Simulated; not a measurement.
# Heat capacity of GaIr from its phonons

GaIr, cubic, space group Pm3̄m (No. 221); a = 3.020 Å. The phonons behind the curve were computed with PBEsol by density-functional perturbation theory on 4 × 4 × 4 wavevectors (a plane-wave cutoff of 1088 eV and 12 × 12 × 12 k-points), at the computed lattice constants.

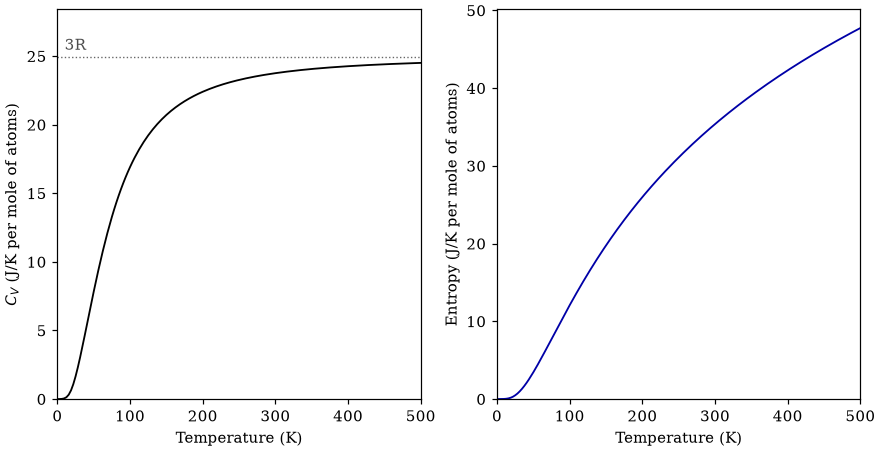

At 300 K the heat capacity is 23.8 J/K per mole of atoms, 95 % of the classical 3R = 24.9. Half of 3R is reached at 71 K and 90 % at 202 K. The highest phonon frequency is 262 cm⁻¹, which corresponds to 377 K: far below that temperature the stiffest modes are hardly excited. The vibrational entropy at 300 K is 35.4 J/K per mole of atoms. All of this is harmonic, at constant volume.

Measured cost: 14 min on 4 threads of AMD EPYC 7R43 (Zen 3), shared host (DFPT phonons, PBEsol, GaIr, 2 atoms, k-mesh 12×12×12, cutoff 1088.5 eV, q-mesh 4×4×4).
